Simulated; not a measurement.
## Cost against accuracy in the optics of SnSe2

Aim: to see which settings the spectrum of SnSe2 depends on, and what each costs.

Main program and level: unnamed code; DFT, PBE, plane-wave PAW, default files, scalar-relativistic, independent-particle optical response without local fields.

### Step 1. Starting point

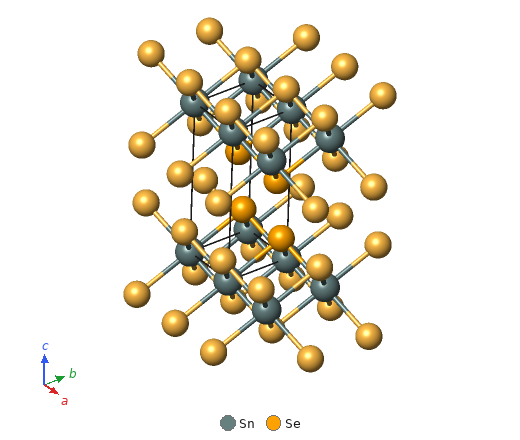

The cell as given, slightly off an axis (tin teal, selenium orange). 2×1×1 cells are drawn. Some periodic images of atoms are drawn too.

### Step 2. Spectrum

With the density converged, the vertical transitions are summed over the zone.

input.yaml reads:

```yaml
crystal:
  lattice:
    - [3.811, 0.0, 0.0]
    - [-1.9055, 3.3004228138, 0.0]
    - [0.0, 0.0, 6.136]
  atoms:
    - { symbol: Sn, position: [0.0, 0.0, 0.0] }
    - { symbol: Se, position: [0.6666666667, 0.3333333333, 0.751] }
    - { symbol: Se, position: [0.3333333333, 0.6666666667, 0.249] }
kpoints:
  mp_grid: { grid: [7, 7, 4] }
scf:
  occupations: { method: fixed }
hamiltonian:
  xc: pbe
  pseudopotentials: { kind: paw }
output:
  optics:
    e_range: [0, 14]
    de: 0.05
    sigma: 0.1
    nscf_kmesh: { grid: [9, 9, 4] }
    bands: { spectra_wanted_up_to: 14 }
```

The run is started by

```sh
dft run input.yaml --threads 4 --pin off --max-ram 8192MiB --backend cpu --events-out ev --progress --plain --runs-dir out
```

Numbers of over 12 decimals in the logs are rounded to 6 here.

The program printed:

```text
[...]
Crystal: 3 atoms, lattice volume = 77.178 Å³
Basis set: ecut = 420 eV, 1485 PW (Γ)
Bands: 28, of which v1, the nominal top of the filled ones, is band 23 counted from 1 (22 counted from 0)
[...]
Space group: P-3m1 (ITA 164), of the structure as read, at distance tolerance 4.3e-5 Å
k-points: 28 of 196
[...]
preconditioner: auto → Resta (q_TF=auto, 2.503 Å⁻¹)  ε∞=2.8  [insulator: Δε(μ)=0.833 eV  Ē_g=16.243 eV  n_scr=22 (ndim 8)  ℏωp=21.6 eV  f_vac=0.080  ε∞_Penn≈2.8]
[...]
SCF 1 converged in 9 iterations: F = -16963.270390 eV  dr2 = 1.03e-12
[...]
SCF converged after 9 iterations
Free energy (F): -16963.270390 eV
[...]
Fermi energy:    8.106149 eV
[...]
(head of the table of spectra)
# eps_inf(xx yy zz) = 11.698453 11.698453 11.125034
# eps_inf_bands = all
# eps_inf_summed_bands(xx yy zz) = 11.614089 11.614089 11.039962
# eps_inf_completed(xx yy zz) = 11.698453 11.698453 11.125034
# k_sum = mesh_cells
# eps2_relative_error = 0.0009
# eps_inf_relative_error = 0.0037
# f_sum_n_eff(xx yy zz) = 18.991334 18.991334 18.919581 of n_electrons = 46.000000
# f_sum_n_eff_momentum_only(xx yy zz) = 16.448256 16.448256 16.317468
# n_bands = 48
# n_bands_set_by = photon_energy
# valid_up_to_ev = 21.337700
# evaluated_top_ev = 73.550000
# all_electron_strengths = true
# band_completion = completed
# lanczos_steps = 7
# wanted_up_to_ev = 14.000000
# change_inside_cells = 0.0002 (estimated)
```

Run time: 1.7 min. Hardware: 4 threads of AMD EPYC (Zen 3), shared host; peak memory 1 GiB; 6.7 min of CPU time.

Numbers from this step:

- electronic dielectric constant ε∞, mean over x, y and z (by symmetry where fewer were run): 11.51
- absorption onset, first axis (α over 10⁴ cm⁻¹, or the direct gap if that lies higher): 1.275 eV
- main peak of Im epsilon, first axis: 3.867 eV
- photocurrent from vertical transitions in a film 500 nm thick on a perfect mirror (two passes), AM1.5G, no front reflection, all carriers collected: 37.62 mA/cm²
- least direct gap on the mesh: 1.104 eV
- bands summed: 48
- spectra valid up to: 21.34 eV
- program's estimate of the k-sum error in Im epsilon: 0.09 %
- electrons in the f-sum: 18.99

The Im ε has structure finer than the step of the table below, so its rows give means over 0.5 eV, whole bins alone (the curve runs from 0 to 14 eV). Peaks (eV: height): E ∥ x or y 3.85: 19.1, 5.00: 17.4, 8.45: 5.70; E ∥ z 1.80: 10.2, 5.15: 17.9, 5.75: 18.1, 8.45: 6.05.

Im ε against photon energy; means over each step:

```
photon energy (eV)  E ∥ x or y  E ∥ z
               0.5           0      0
               1.0      0.0342  0.211
               1.5        2.27   5.93
               2.0        5.24   9.75
               2.5        6.88   6.63
               3.0        7.09   3.95
               3.5        16.4   3.41
               4.0        17.6   5.15
               4.5        15.5   9.27
               5.0        16.1   16.3
               5.5        11.0   15.7
               6.0        8.60   13.7
               6.5        5.58   8.36
               7.0        4.14   4.80
               7.5        2.69   3.32
               8.0        3.46   4.04
               8.5        5.04   5.60
               9.0        3.48   4.61
               9.5        2.73   3.58
              10.0        2.10   2.75
              10.5        1.75   1.76
              11.0        1.55   1.46
              11.5        1.28   1.36
              12.0        1.04   1.24
              12.5       0.973  0.970
              13.0       0.932  0.767
              13.5       0.906  0.713
```

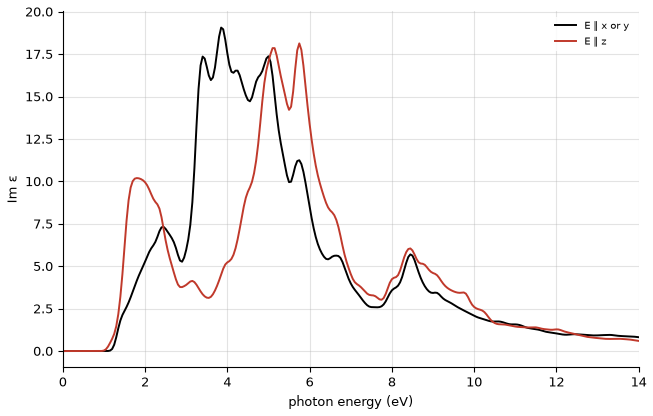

Im ε, plotted against photon energy.

### Step 3. Scissors of 0.4 eV

The gap is opened by hand; the transitions move up and the static response falls.

input.yaml, as its differences from that of step 2:

```diff
@@ -21,2 +21,3 @@
     sigma: 0.1
+    scissors: 0.4
     nscf_kmesh: { grid: [9, 9, 4] }
```

The program printed:

```text
[...]
Crystal: 3 atoms, lattice volume = 77.178 Å³
Basis set: ecut = 420 eV, 1485 PW (Γ)
Bands: 28, of which v1, the nominal top of the filled ones, is band 23 counted from 1 (22 counted from 0)
[...]
k-points: 28 of 196
[...]
SCF 1 converged in 9 iterations: F = -16963.270390 eV  dr2 = 1.03e-12
[...]
SCF converged after 9 iterations
Free energy (F): -16963.270390 eV
[...]
Fermi energy:    8.106149 eV
[...]
(head of the table of spectra)
# eps_inf(xx yy zz) = 10.663281 10.663281 10.038935
# eps_inf_bands = all
# eps_inf_summed_bands(xx yy zz) = 10.576738 10.576738 9.951026
# eps_inf_completed(xx yy zz) = 10.663281 10.663281 10.038935
# k_sum = mesh_cells
# eps2_relative_error = 0.0009
# eps_inf_relative_error = 0.0037
# f_sum_n_eff(xx yy zz) = 18.763536 18.763536 18.675189 of n_electrons = 46.000000
# f_sum_n_eff_momentum_only(xx yy zz) = 16.359407 16.359407 16.219549
# n_bands = 47
# n_bands_set_by = photon_energy
# valid_up_to_ev = 20.905377
# evaluated_top_ev = 73.550000
# all_electron_strengths = true
# band_completion = completed
# lanczos_steps = 7
# wanted_up_to_ev = 14.000000
# change_inside_cells = 0.0002 (estimated)
```

The job ended after 1.7 min (4 threads; peak memory 1 GiB).

Read-outs, printed or worked out from the files:

* electronic dielectric constant ε∞, mean over x, y and z (by symmetry where fewer were run): 10.46
* absorption onset, first axis (α over 10⁴ cm⁻¹, or the direct gap if that lies higher): 1.658 eV
* main peak of Im epsilon, first axis: 4.267 eV
* photocurrent from vertical transitions in a film 500 nm thick on a perfect mirror (two passes), AM1.5G, no front reflection, all carriers collected: 24.33 mA/cm²
* least direct gap on the mesh: 1.504 eV
* bands summed: 47
* spectra valid up to: 20.91 eV
* electrons in the f-sum: 18.76

The Im ε, E ∥ x or y has structure finer than the step of the table below, so its rows give means over 0.5 eV, whole bins alone (the curve runs from 0 to 14 eV). Peaks (eV: height): base run 3.85: 19.1, 5.00: 17.4, 8.45: 5.70; scissors of 0.4 eV 4.25: 19.1, 5.40: 17.4, 8.85: 5.70.

The runs together, line E ∥ x or y. Table of Im ε, E ∥ x or y by photon energy; means over each step:

```
photon energy (eV)  base run  scissors of 0.4 eV
               0.5         0                   0
               1.0    0.0342                   0
               1.5      2.27               0.202
               2.0      5.24                2.93
               2.5      6.88                5.76
               3.0      7.09                6.67
               3.5      16.4                9.00
               4.0      17.6                17.0
               4.5      15.5                17.1
               5.0      16.1                15.5
               5.5      11.0                15.3
               6.0      8.60                10.7
               6.5      5.58                7.56
               7.0      4.14                5.47
               7.5      2.69                3.69
               8.0      3.46                2.65
               8.5      5.04                3.87
               9.0      3.48                4.85
               9.5      2.73                3.32
              10.0      2.10                2.60
              10.5      1.75                2.00
              11.0      1.55                1.71
              11.5      1.28                1.50
              12.0      1.04                1.22
              12.5     0.973                1.01
              13.0     0.932               0.966
              13.5     0.906               0.935
```

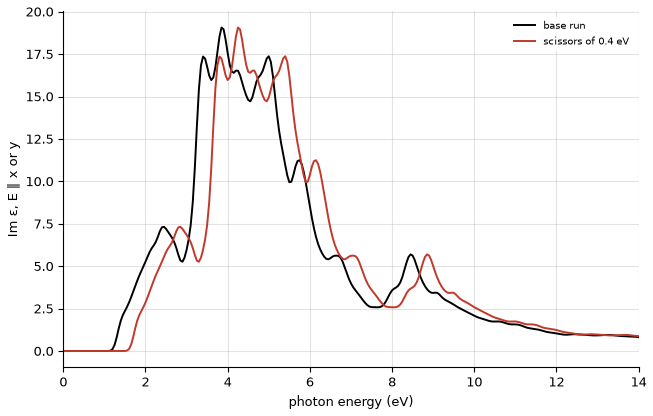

Im ε, E ∥ x or y against photon energy.

ε∞ goes from 11.5 to 10.5, the least direct gap goes from 1.10 to 1.50 eV, the onset goes from 1.27 to 1.66 eV and the main peak goes from 3.87 to 4.27 eV, at about the same cost.

### Step 4. Scissors of 0.8 eV

A scissors shift moves all empty bands up rigidly, as a cheap stand-in for the quasiparticle correction.

input.yaml, as its differences from that of step 3:

```diff
@@ -21,3 +21,3 @@
     sigma: 0.1
-    scissors: 0.4
+    scissors: 0.8
     nscf_kmesh: { grid: [9, 9, 4] }
```

The program printed:

```text
[...]
Crystal: 3 atoms, lattice volume = 77.178 Å³
Basis set: ecut = 420 eV, 1485 PW (Γ)
Bands: 28, of which v1, the nominal top of the filled ones, is band 23 counted from 1 (22 counted from 0)
[...]
k-points: 28 of 196
[...]
SCF 1 converged in 9 iterations: F = -16963.270390 eV  dr2 = 1.03e-12
[...]
SCF converged after 9 iterations
Free energy (F): -16963.270390 eV
[...]
Fermi energy:    8.106149 eV
[...]
(head of the table of spectra)
# eps_inf(xx yy zz) = 9.839120 9.839120 9.210292
# eps_inf_bands = all
# eps_inf_summed_bands(xx yy zz) = 9.750273 9.750273 9.119732
# eps_inf_completed(xx yy zz) = 9.839120 9.839120 9.210292
# k_sum = mesh_cells
# eps2_relative_error = 0.0009
# eps_inf_relative_error = 0.0038
# f_sum_n_eff(xx yy zz) = 18.542506 18.542506 18.444634 of n_electrons = 46.000000
# f_sum_n_eff_momentum_only(xx yy zz) = 16.272198 16.272198 16.125537
# n_bands = 46
# n_bands_set_by = photon_energy
# valid_up_to_ev = 20.933352
# evaluated_top_ev = 73.900000
# all_electron_strengths = true
# band_completion = completed
# lanczos_steps = 7
# wanted_up_to_ev = 14.000000
# change_inside_cells = 0.0002 (estimated)
```

Run time: 99 s. Hardware: 4 threads; peak memory 1 GiB; 6.4 min of CPU time.

Read-outs, printed or worked out from the files:

| Property | Result |
| --- | --- |
| electronic dielectric constant ε∞, mean over x, y and z (by symmetry where fewer were run) | 9.630 |
| absorption onset, first axis (α over 10⁴ cm⁻¹, or the direct gap if that lies higher) | 2.047 eV |
| main peak of Im epsilon, first axis | 4.667 eV |
| photocurrent from vertical transitions in a film 500 nm thick on a perfect mirror (two passes), AM1.5G, no front reflection, all carriers collected | 14.02 mA/cm² |
| least direct gap on the mesh | 1.904 eV |
| bands summed | 46 |
| spectra valid up to | 20.93 eV |
| electrons in the f-sum | 18.54 |

The Im ε, E ∥ x or y has structure finer than the step of the table below, so its rows give means over 1 eV, whole bins alone (the curve runs from 0 to 14 eV). Peaks (eV: height): base run 3.9: 19.1, 5.0: 17.4, 8.4: 5.70; scissors of 0.8 eV 4.7: 19.1, 5.8: 17.4, 9.2: 5.70.

The runs together, line E ∥ x or y. Table of Im ε, E ∥ x or y by photon energy; means over each step:

```
photon energy (eV)  base run  scissors of 0.8 eV
                 1     0.390                   0
                 2      5.14               0.968
                 3      9.32                5.93
                 4      16.8                11.2
                 5      14.7                16.6
                 6      8.34                13.8
                 7      4.16                7.37
                 8      3.69                3.56
                 9      3.68                4.17
                10      2.13                3.20
                11      1.54                1.96
                12      1.07                1.44
                13     0.941                1.02
```

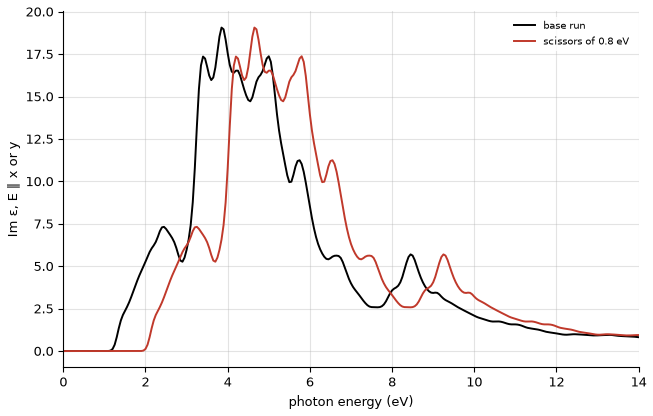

Im ε, E ∥ x or y, plotted against photon energy.

ε∞ goes from 11.5 to 9.63, the least direct gap goes from 1.10 to 1.90 eV, the onset goes from 1.27 to 2.05 eV and the main peak goes from 3.87 to 4.67 eV, at about the same cost.

### Step 5. Scissors of 1.2 eV

input.yaml, as its differences from that of step 4:

```diff
@@ -21,3 +21,3 @@
     sigma: 0.1
-    scissors: 0.8
+    scissors: 1.2
     nscf_kmesh: { grid: [9, 9, 4] }
```

The program printed:

```text
[...]
Crystal: 3 atoms, lattice volume = 77.178 Å³
Basis set: ecut = 420 eV, 1485 PW (Γ)
Bands: 28, of which v1, the nominal top of the filled ones, is band 23 counted from 1 (22 counted from 0)
[...]
k-points: 28 of 196
[...]
SCF 1 converged in 9 iterations: F = -16963.270390 eV  dr2 = 1.03e-12
[...]
SCF converged after 9 iterations
Free energy (F): -16963.270390 eV
[...]
Fermi energy:    8.106149 eV
[...]
(head of the table of spectra)
# eps_inf(xx yy zz) = 9.161215 9.161215 8.547795
# eps_inf_bands = all
# eps_inf_summed_bands(xx yy zz) = 9.073053 9.073053 8.457958
# eps_inf_completed(xx yy zz) = 9.161215 9.161215 8.547795
# k_sum = mesh_cells
# eps2_relative_error = 0.0009
# eps_inf_relative_error = 0.0039
# f_sum_n_eff(xx yy zz) = 18.542506 18.542506 18.444634 of n_electrons = 46.000000
# f_sum_n_eff_momentum_only(xx yy zz) = 16.272198 16.272198 16.125537
# n_bands = 46
# n_bands_set_by = photon_energy
# valid_up_to_ev = 21.333352
# evaluated_top_ev = 74.300000
# all_electron_strengths = true
# band_completion = completed
# lanczos_steps = 6
# wanted_up_to_ev = 14.000000
# change_inside_cells = 0.0001 (estimated)
```

The job ended after 1.7 min (4 threads; peak memory 1 GiB).

Read-outs, printed or worked out from the files:

| Property | Result |
| --- | --- |
| electronic dielectric constant ε∞, mean over x, y and z (by symmetry where fewer were run) | 8.957 |
| absorption onset, first axis (α over 10⁴ cm⁻¹, or the direct gap if that lies higher) | 2.434 eV |
| main peak of Im epsilon, first axis | 5.067 eV |
| photocurrent from vertical transitions in a film 500 nm thick on a perfect mirror (two passes), AM1.5G, no front reflection, all carriers collected | 7.288 mA/cm² |
| least direct gap on the mesh | 2.304 eV |
| spectra valid up to | 21.33 eV |

The Im ε, E ∥ x or y has structure finer than the step of the table below, so its rows give means over 0.5 eV, whole bins alone (the curve runs from 0 to 14 eV). Peaks (eV: height): base run 3.85: 19.1, 5.00: 17.4, 8.45: 5.70; scissors of 1.2 eV 5.05: 19.1, 6.20: 17.4, 9.65: 5.70.

The runs together, line E ∥ x or y. Im ε, E ∥ x or y against photon energy; means over each step:

```
photon energy (eV)  base run  scissors of 1.2 eV
               0.5         0                   0
               1.0    0.0342                   0
               1.5      2.27                   0
               2.0      5.24              3.7e-5
               2.5      6.88                1.03
               3.0      7.09                4.10
               3.5      16.4                6.64
               4.0      17.6                6.05
               4.5      15.5                13.5
               5.0      16.1                17.5
               5.5      11.0                15.9
               6.0      8.60                16.3
               6.5      5.58                12.7
               7.0      4.14                10.2
               7.5      2.69                6.06
               8.0      3.46                5.00
               8.5      5.04                3.04
               9.0      3.48                2.93
               9.5      2.73                4.74
              10.0      2.10                4.03
              10.5      1.75                3.05
              11.0      1.55                2.33
              11.5      1.28                1.84
              12.0      1.04                1.64
              12.5     0.973                1.39
              13.0     0.932                1.13
              13.5     0.906               0.981
```

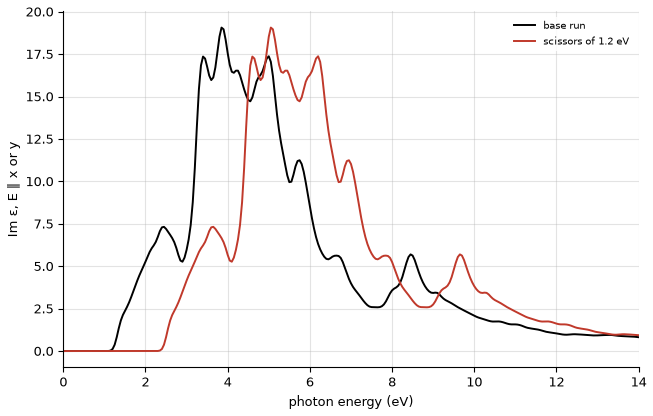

Im ε, E ∥ x or y against photon energy.

ε∞ goes from 11.5 to 8.96, the least direct gap goes from 1.10 to 2.30 eV, the onset goes from 1.27 to 2.43 eV and the main peak goes from 3.87 to 5.07 eV, at about the same cost.

### Step 6. Scissors of 1.6 eV

input.yaml, as its differences from that of step 5:

```diff
@@ -21,3 +21,3 @@
     sigma: 0.1
-    scissors: 1.2
+    scissors: 1.6
     nscf_kmesh: { grid: [9, 9, 4] }
```

The program printed:

```text
[...]
Crystal: 3 atoms, lattice volume = 77.178 Å³
Basis set: ecut = 420 eV, 1485 PW (Γ)
Bands: 28, of which v1, the nominal top of the filled ones, is band 23 counted from 1 (22 counted from 0)
[...]
k-points: 28 of 196
[...]
SCF 1 converged in 9 iterations: F = -16963.270390 eV  dr2 = 1.03e-12
[...]
SCF converged after 9 iterations
Free energy (F): -16963.270390 eV
[...]
Fermi energy:    8.106149 eV
[...]
(head of the table of spectra)
# eps_inf(xx yy zz) = 8.590836 8.590836 8.001339
# eps_inf_bands = all
# eps_inf_summed_bands(xx yy zz) = 8.500497 8.500497 7.909375
# eps_inf_completed(xx yy zz) = 8.590836 8.590836 8.001339
# k_sum = mesh_cells
# eps2_relative_error = 0.0009
# eps_inf_relative_error = 0.0039
# f_sum_n_eff(xx yy zz) = 18.322660 18.322660 18.249635 of n_electrons = 46.000000
# f_sum_n_eff_momentum_only(xx yy zz) = 16.185691 16.185691 16.041203
# n_bands = 45
# n_bands_set_by = photon_energy
# valid_up_to_ev = 21.058683
# evaluated_top_ev = 72.000000
# all_electron_strengths = true
# band_completion = completed
# lanczos_steps = 6
# wanted_up_to_ev = 14.000000
# change_inside_cells = 0.0001 (estimated)
```

Run time: 100 s. Hardware: 4 threads; peak memory 1 GiB.

Numbers from this step:

| Item | Value |
| --- | --- |
| electronic dielectric constant ε∞, mean over x, y and z (by symmetry where fewer were run) | 8.394 |
| absorption onset, first axis (α over 10⁴ cm⁻¹, or the direct gap if that lies higher) | 2.826 eV |
| main peak of Im epsilon, first axis | 5.467 eV |
| photocurrent from vertical transitions in a film 500 nm thick on a perfect mirror (two passes), AM1.5G, no front reflection, all carriers collected | 3.056 mA/cm² |
| least direct gap on the mesh | 2.704 eV |
| bands summed | 45 |
| spectra valid up to | 21.06 eV |
| electrons in the f-sum | 18.32 |

The Im ε, E ∥ x or y has structure finer than the step of the table below, so its rows give means over 1 eV, whole bins alone (the curve runs from 0 to 14 eV). Peaks (eV: height): base run 3.9: 19.1, 5.0: 17.4, 8.4: 5.70; scissors of 1.6 eV 5.5: 19.1, 6.6: 17.4, 10.1: 5.70.

The runs together, line E ∥ x or y. The Im ε, E ∥ x or y by photon energy; means over each step:

```
photon energy (eV)  base run  scissors of 1.6 eV
                 1     0.390                   0
                 2      5.14                   0
                 3      9.32                1.79
                 4      16.8                6.25
                 5      14.7                13.7
                 6      8.34                16.2
                 7      4.16                12.7
                 8      3.69                6.24
                 9      3.68                3.09
                10      2.13                4.39
                11      1.54                2.89
                12      1.07                1.82
                13     0.941                1.34
```

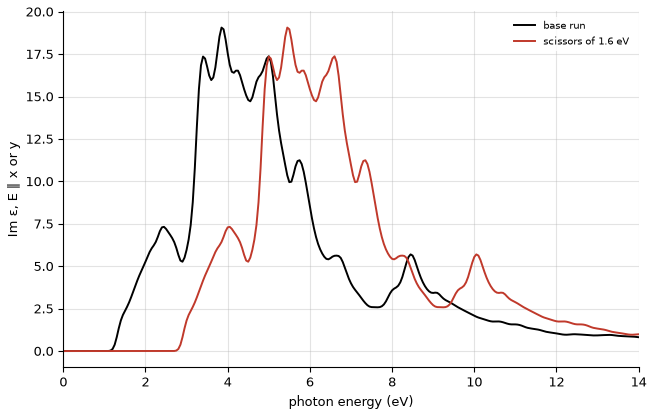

Im ε, E ∥ x or y against photon energy.

ε∞ goes from 11.5 to 8.39, the least direct gap goes from 1.10 to 2.70 eV, the onset goes from 1.27 to 2.83 eV and the main peak goes from 3.87 to 5.47 eV, at about the same cost.

(Part 1 of 2 ends here.)

[Logs are printed without paths, hosts, clocks, repeated set-up lines and the standing remarks that a program may print on its own settings, such as how far it seeks lower states.]

[Hosts, paths, dates, database ids (printed as entryN), source tags and the programs' standing remarks are cut or masked in the printed files.]
